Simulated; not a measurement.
# H on the O site in BaO: how the atoms around it move

H on the O site in BaO, a crystal with space group Fm3̄m: neutral, in a supercell of 54 atoms whose total spin moment was set to 1 μB. The atoms were relaxed with r²SCAN.

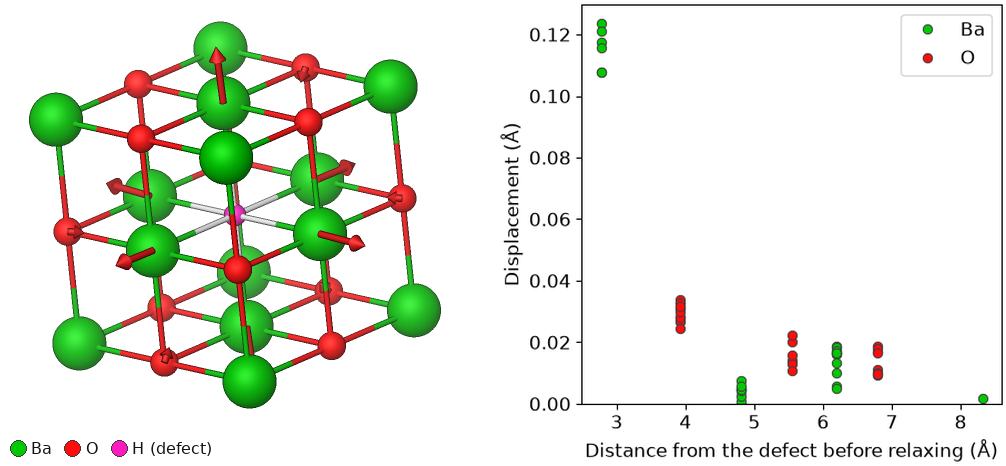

Left: the surroundings of the defect before relaxing, with arrows 12 times as long as the displacements. Right: how far each other atom moves.

The nearest neighbours of the H atom are six Ba. Their distance from it grows from 2.77 to 2.89 Å on average. The largest displacement of another atom is 0.12 Å; beyond 5.9 Å, half the shortest distance between a defect and its periodic image, no atom moves by more than 0.02 Å.

Cost of the run (relaxation of atoms, r2SCAN, spin-polarised, Ba27HO26, 54 atoms, k-mesh 1×1×1, cutoff 500 eV): 7.4 min of wall time on 8 threads of Arm Neoverse N1, shared host.
